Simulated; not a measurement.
# H_i (antibonding, by Br) (0) in a 60-atom cell of Li6MgBr8 (Fm-3m), part 2 of 2

One charge state (0) of a hydrogen interstitial in Li6MgBr8 (Fm-3m), run in a cell of 60 host atoms with 1 H put in.

Plane-wave PAW DFT, PBEsol; relaxation and single points of a defect supercell.

So far: The structure; Relaxing the atoms, PBEsol.

## 3. Single point

Level of this step: plane-wave PAW DFT, PBEsol; single point of a neutral defect supercell on the structure relaxed with PBEsol.

Defect states can disperse in a cell of this size, so the energy is taken again at a 2×2×2 shifted mesh, on the relaxed structure. This run also reports how far each state near the gap is spread, and the spin density at the nuclei.

The sampling is now a 2×2×2 shifted mesh.

Contents of q0_M1.point/input.yaml:

```yaml
crystal:
  checkpoint: "../q0_M1.relax.run"
  host: checkpoint
basis:
  ecutwfc: 420
  xc_grid: 2
hamiltonian:
  xc: pbesol
kpoints:
  mp_grid: { grid: [2, 2, 2], shift: [0.5, 0.5, 0.5] }
magnetization:
  spin_polarized: true
  initial_magnetization: 1
  spin_locking: { lock_magnetization: hard }
scf:
  occupations: { method: fermi_dirac, width: 0.01 }
  max_iter: 80
output:
  forces: true
  eigenvalues: true
  charged_corrections:
    epsilon: 3.52
    static_epsilon: 11.03
    defect_position: [0.5, 0.5, 0.608986]
  eigenstates: { localisation: true }
  populations: true
  efg: {}
checkpoint:
  read: "../q0_M1.relax.run"
  write: "../q0_M1.point.run"
  compress: false
  write_wavefunctions: false
  write_every: 100000
```

Run with:

```
$ dft run input.yaml --threads 4 --pin off --max-ram 7536MiB --backend cpu --events-out ev --progress --plain --runs-dir out
```

Numbers of over 12 decimals in the logs are rounded to 6 here.

What it wrote:

```text
[...]
crystal.checkpoint: the structure is that of <dir>, a `relax` run, at its step 9: its result, under pbesol at a charge of 0 e; 61 atoms read, 0 with a starting moment; crystal.structure_sha256 for this input is
[...]
Crystal: 61 atoms, lattice volume = 1276.281 Å³
Basis set: ecut = 420 eV, 24885 PW (Γ), exchange–correlation on 150×150×150 points (8 copies of the dense FFT grid, shifted against one another)
Bands: 230, of which v1, the nominal top of the filled ones, is band 169 counted from 1 (168 counted from 0)
Symmetry: 1 space group operations
[...]
k-points: 4 of 8 (time reversal used)
[...]
Stability of the state it starts from, as read at its close in the collinear treatment: not read negative (Ritz values of 1 − χ₀K, real part plus size of imaginary part, from 0.79 to 0.92, by its mixing steps under no symmetry); [...]
Starting moments: Σ|m| = 1 μB on 61 of 61 sites; this step starts from the density that it was given
[...]
iter 1 solved again at ethr=6.40e-7 eV; its pass at ethr=3.10e-3 eV (dr2=2.16e-3 eV) is discarded
[...]
SCF iter   5: F=-100193.515095 eV  HF=-100193.515095 eV  |F-HF|=3.16e-9  |Δ(HF+E_count)|=   3.77e-8  Δρ=4.30e-7 (↑4.30e-7 ↓3.12e-7)  dr2=2.93e-9  dr2_m=6.63e-10  M=1.000 μB ∫|m|=1.039 μB  ethr=2.97e-11  ⟨swp⟩=22.5  Hψ=11395  notcnv=0
SCF 1 converged in 5 iterations: F = -100193.515095 eV  dr2 = 2.93e-9
[...]
SCF converged after 5 iterations
Magnetization: 1.0000 μB (169.0000 up, 168.0000 down)
Absolute magnetization: 1.0376 μB (∫|ρ↑−ρ↓|, with the PAW one-centre terms)
[...]
Per-site moments (μB) at R_I (Å): [(2.0542920667402176e-6, 1.118493), (7.531018941131524e-5, 1.117314), (2.058115513981673e-6, 1.118347), [... 58 left out ...]
Free energy (F): -100193.515095 eV
[...]
Internal energy: -100193.515095 eV  (E = F + TS)
E sigma→0 (E₀):  -100193.515095 eV
Fermi energy:    5.040667 (↑ 5.730976, ↓ 4.388619) eV
[...]
--- Forces (eV/Å), atoms counted from 1 ---
  atom   1  Li     0.00014714     0.00013674     0.00007389
  atom   2  Li    -0.00055189    -0.00001682     0.00031319
  [... 4 atoms left out ...]
  atom   7  Li     0.00002160    -0.00027774     0.00062806
  [... 4 atoms left out ...]
  atom  12  Li     0.00020801     0.00006083    -0.00052302
  [... 3 atoms left out ...]
  atom  16  Li     0.00001483     0.00018236    -0.00025593
  [... 22 atoms left out ...]
  atom  39  Br    -0.00331131    -0.00087603    -0.00381995
  [... 4 atoms left out ...]
  atom  44  Br     0.00086644     0.00499603     0.00163624
  [... 1 atom left out ...]
  atom  46  Br    -0.00070371    -0.00398848    -0.00257230
  [... 5 atoms left out ...]
  atom  52  Br    -0.00006869     0.00647941     0.00338957
  [... 7 atoms left out ...]
  atom  60  Br     0.00415296     0.00046847     0.00446490
  atom  61  H     -0.00025267    -0.00023760    -0.00054577
  max |Σ_I F_I| component: 7.12e-5 eV/Å
--- PAW observables at the nuclei: V_zz in 10²¹ V/m², potentials from the cell's mean, atoms counted from 1 ---
  [... 2 lines on atoms farther from the defect left out ...]
  atom   2  Li V_zz =    +0.001230   η = 0.1150   by run symmetry: allowed
            electrostatic potential = -165.891881 V   contact ρ = 92.810897 e/Å³   contact ρ_s (e/Å³): all electrons +0.000235, valence +0.000228
  [... 8 lines on atoms farther from the defect left out ...]
  atom   7  Li V_zz =    +0.001176   η = 0.1616   by run symmetry: allowed
[...]
atom  12  Li V_zz =    +0.001624   η = 0.6001   by run symmetry: allowed
[...]
atom  16  Li V_zz =    +0.001561   η = 0.5571   by run symmetry: allowed
[...]
atom  39  Br V_zz =    +2.241867   η = 0.0124   by run symmetry: allowed
[...]
atom  44  Br V_zz =    +2.247530   η = 0.0096   by run symmetry: allowed
[...]
atom  46  Br V_zz =    +2.242436   η = 0.0053   by run symmetry: allowed
[...]
atom  52  Br V_zz =    +2.253955   η = 0.0087   by run symmetry: allowed
[...]
atom  60  Br V_zz =    +2.247427   η = 0.0140   by run symmetry: allowed
[...]
atom  61  H  V_zz =    +0.000015   η = 0.7143   by run symmetry: allowed
[...]
--- Band table (eV; the first three rows and the last of 8) ---
[...]
[... further k-points left out ...]
--- Löwdin populations: 61 sites ---
  site symbol       q [e]    m [muB]
     0     Li      2.3958    -0.0000
     1     Li      2.3959    -0.0001
  [... 4 atoms left out ...]
     6     Li      2.3960    -0.0001
  [... 4 atoms left out ...]
    11     Li      2.3958    -0.0001
  [... 3 atoms left out ...]
    15     Li      2.3959    -0.0001
  [... 22 atoms left out ...]
    38     Br      7.5437     0.0123
  [... 4 atoms left out ...]
    43     Br      7.5437     0.0123
  [... 1 atom left out ...]
    45     Br      7.5437     0.0123
  [... 5 atoms left out ...]
    51     Br      7.5436     0.0124
  [... 7 atoms left out ...]
    59     Br      7.5437     0.0123
    60      H      1.0617     0.8601
  spilling = 0.007313 (of n_electrons = 337.000000)
```

Elapsed: 3.5 min, on 4 threads of Arm Neoverse V1, shared host; peak memory 5.6 GiB; 13 min of CPU time.

Under PBEsol at a 2×2×2 shifted mesh the largest force component on this structure is 0.01 eV/Å.

States next to the filling edge at the first k-point, on the run's own zero (eigenstates.tsv). The participation number counts the atoms that a state is spread over, of 61; bands count from 0.

```csv
spin,band,energy (eV),occupation,participation,largest share on,share
down,162,2.127,1.00,38.1,Br36,0.03
down,163,2.272,1.00,33.1,Br36,0.05
down,164,2.272,1.00,33.1,Br36,0.05
down,165,2.274,1.00,31.8,Br30,0.04
down,166,2.355,1.00,38.0,Br43,0.03
down,167,2.355,1.00,38.0,Br37,0.03
down,168,6.415,0.00,2.6,H61,0.61
down,169,7.897,0.00,43.4,Mg25,0.08
down,170,8.154,0.00,58.7,Li9,0.02
down,171,8.344,0.00,27.8,Mg25,0.15
down,172,8.590,0.00,11.7,Mg27,0.21
up,163,2.269,1.00,33.0,Br36,0.05
up,164,2.269,1.00,33.0,Br36,0.05
up,165,2.272,1.00,31.8,Br30,0.04
up,166,2.351,1.00,38.0,Br43,0.03
up,167,2.352,1.00,38.0,Br37,0.03
up,168,3.666,1.00,2.8,H61,0.58
up,169,7.797,0.00,39.9,Mg25,0.08
up,170,8.147,0.00,58.7,Li11,0.02
up,171,8.316,0.00,41.8,Mg25,0.09
up,172,8.562,0.00,11.7,Mg27,0.22
up,173,8.562,0.00,11.7,Mg26,0.24
```

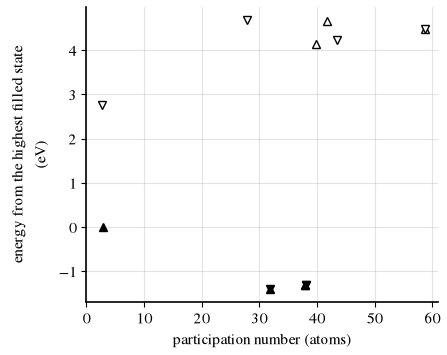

States next to the filling edge at the first k-point: energy against spread. Filled marks are occupied, open marks empty; triangles up and down are the spins.

Under PBEsol at the first k-point of a 2×2×2 shifted mesh, the highest filled state is spin up, spread over 3 of 61 atoms, and the lowest empty one, 2.75 eV above it, is spin down, spread over 3 of 61 atoms.

Valence electrons by atom (Löwdin), nearest atoms first, with the excess over far atoms of the same element, which can also hold differences between inequivalent host sites (the log counts sites from 0):

```csv
atom,distance from the centre (Å),electrons,excess
H61,1.16,1.062,-
Br52,1.61,7.544,-0.013
Br44,3.01,7.544,-0.013
Br39,3.01,7.544,-0.013
Br60,3.01,7.544,-0.013
Br46,3.01,7.544,-0.013
Li16,3.12,2.396,0.000
Li7,3.13,2.396,0.000
```

The largest moments in the atoms' spheres: H61 0.75, Br52 0.02, Br60 0.02, Br44 0.02, Br46 0.02, Br56 0.02 μB.

Contact couplings A = (2/3) μ0 ge μB gN μN ρs / (2S h), for each element's most abundant magnetic isotope:

```csv
atom,isotope,distance from the centre (Å),contact spin density (e/Å³),A (MHz)
H61,1H,1.16,1.96,1297.8
Br52,79Br,1.61,0.678,113.0
Br44,79Br,3.01,0.677,112.7
Br60,79Br,3.01,0.677,112.7
Br46,79Br,3.01,0.674,112.2
Br39,79Br,3.01,0.674,112.2
Br56,79Br,3.94,0.674,112.2
Mg28,25Mg,4.26,0.121,-4.9
Mg26,25Mg,5.54,0.121,-4.9
Mg27,25Mg,5.54,0.121,-4.9
```

From the caveats of place-levels on the PBEsol run of this state at a 2×2×2 shifted mesh, each cut to its opening words:

- charge 0 (1 μB): flagged: stability check not made

## 4. Results

| Quantity | Value |
| --- | --- |
| charge | 0 |
| total moment | 1.00 μB, locked in the input |
| energy gained in the first finished relaxation of this state as set up | 0.88 eV, from the start as set up |
| largest displacement from the places given at the start | 1.16 Å |
| neighbours of H61 | Br 2.78, Br 2.78, Br 2.78, Br 2.78, Br 2.78, Br 2.78 Å |
| highest filled state at the first k-point | spin up, spread over 3 of 61 atoms |
| lowest empty state at the first k-point | 2.75 eV above it, spin down, spread over 3 of 61 atoms |
| largest moment in an atom's sphere | 0.75 μB on H61 |
| largest contact hyperfine coupling | 1298 MHz (1H, H61) |

In words: At charge 0 the cell relaxes by 0.88 eV from its start (a figure that depends in part on that start) in its first finished relaxation; after the last one (PBEsol) atoms stand up to 1.16 Å from the places given at the start; at the first k-point the highest filled state is spread over 3 of 61 atoms and the lowest empty one lies 2.75 eV above it. place-levels (PBEsol) holds charge 0 at 1 μB, and puts (+1/0) at 2.88 eV and (0/−1) at 4.05 eV above the valence top, with a gap of 4.68 eV. The energy fell by 0.877 eV from the randomly displaced start; against the sites as typed, H61 ends farthest off, by 1.16 Å, once the mean shift is taken out. H61 ends 1.16 Å from where it was put, so the defect's name tells the start alone. Limits: PBEsol makes the gap too small and tends to spread out bound carriers.

[Logs are printed without paths, hosts, clocks, repeated set-up lines and the standing remarks that a program may print on its own settings, such as how far it seeks lower states.]

[Hosts, paths, dates, database ids (printed as entryN), source tags and the programs' standing remarks are cut or masked in the printed files.]

[A defect's name tells the site on which it was built; relaxed atoms can leave that site.]

[For some hosts the program warned that the k-mesh of the response run may be too coarse for force constants and the static dielectric constant; such warnings are not shown here.]
